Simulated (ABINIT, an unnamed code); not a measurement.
K2H4Pt (I4/mmm), treated twice.

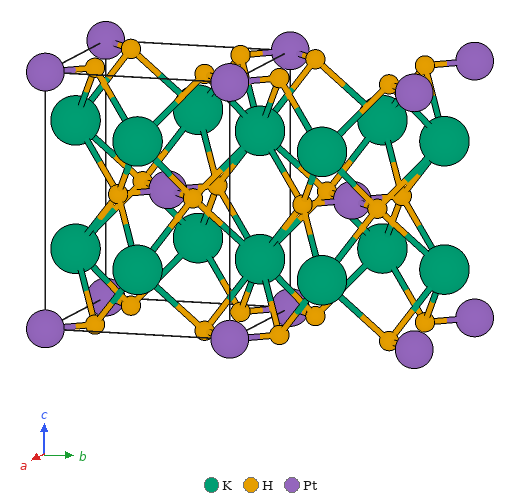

The structure (potassium teal, hydrogen orange, platinum purple). 1×2×1 conventional cells are drawn. Some periodic images of atoms are drawn too.

```cif
data_structure
_symmetry_space_group_name_H-M 'P 1'
_symmetry_Int_Tables_number 1
_cell_length_a 5.6067
_cell_length_b 5.6067
_cell_length_c 5.6067
_cell_angle_alpha 118.312
_cell_angle_beta 118.312
_cell_angle_gamma 92.949
_cell_volume 127.62
loop_
_atom_site_label
_atom_site_type_symbol
_atom_site_fract_x
_atom_site_fract_y
_atom_site_fract_z
_atom_site_occupancy
K1 K 0.25000 0.75000 0.50000 1
K2 K 0.75000 0.25000 0.50000 1
H3 H 0.20279 0.79721 0.00000 1
H4 H 0.20279 0.20279 0.40558 1
H5 H 0.79721 0.20279 0.00000 1
H6 H 0.79721 0.79721 0.59442 1
Pt7 Pt 0.00000 0.00000 0.00000 1
```

The cell and positions are those that the Materials Project relaxed with its own functionals (PBE, PBE+U or r2SCAN), kept fixed. Spin-orbit coupling is left out unless a run names it.

The first (ABINIT, G0W0 on PBEsol, norm-conserving files, 2×2×2 mesh, 104 bands, screening to 114.3 eV, Godby-Needs plasmon pole) moved the gap on the mesh from 2.61 eV to 4.16 eV.

**Question.** What gap does the second give (ABINIT, G0W0 on PBEsol, norm-conserving files, 2×2×2 mesh, 227 bands, screening to 176.9 eV, Godby-Needs plasmon pole)?

4.25 eV, that is +0.09 eV from the first. More bands and a higher cutoff deepen the correlation part, unequally for the two edges.

In the G0W0 run levels were corrected at 3 k points alone, so a gap called «on the mesh» is the least over those, and an edge elsewhere would be missed.

The 2×2×2 mesh is coarse for this cell, which bears on the long-range parts of exchange and screening.

Wall times in the study that this comes from, which may hold more runs than are used here (ABINIT, PBEsol, K2H4Pt, 7 atoms, cutoff 38 Ha), all on 4 MPI ranks of Intel Xeon Platinum 8488C (Sapphire Rapids), shared host:

| run | k-mesh | bands | screening cutoff | frequencies | wall time |
| --- | --- | --- | --- | --- | --- |
| SCF | 6×6×6 | – | – | – | 1.8 min |
| states at fixed density | 2×2×2 | 249 | – | – | 2.7 min |
| screening | 2×2×2 | 104 | 4.2 Ha | plasmon pole | 29 s |
| G0W0 self-energy | 2×2×2 | 104 | 4.2 Ha | plasmon pole | 15 s |
| screening | 2×2×2 | 227 | 6.5 Ha | plasmon pole | 77 s |
| G0W0 self-energy | 2×2×2 | 227 | 6.5 Ha | plasmon pole | 71 s |

Each time is that of one step. Some steps read the files of earlier runs, which need not all be listed here.

[Paths, hosts, dates, memory and timing lines, banners, echoed tables and standing remarks are left out of the program output.]

[Logs are printed without paths, hosts, clocks, repeated set-up lines and the standing remarks that a program may print on its own settings, such as how far it seeks lower states.]

[Runs of the session that timed out or met a known fault of the program may be left out.]

[Hosts, paths, dates, database ids (printed as entryN), source tags and the programs' standing remarks are cut or masked in the printed files.]

[G0W0 gaps are taken among the corrected bands and points alone; a level outside them can change the order at an edge.]

[Where the unnamed code stands beside ABINIT at settings called matched, ABINIT's density can come from a denser mesh and the files from another edition; pairs whose starting gaps differed by over 0.03 eV were left out, so agreement reads better than it is.]
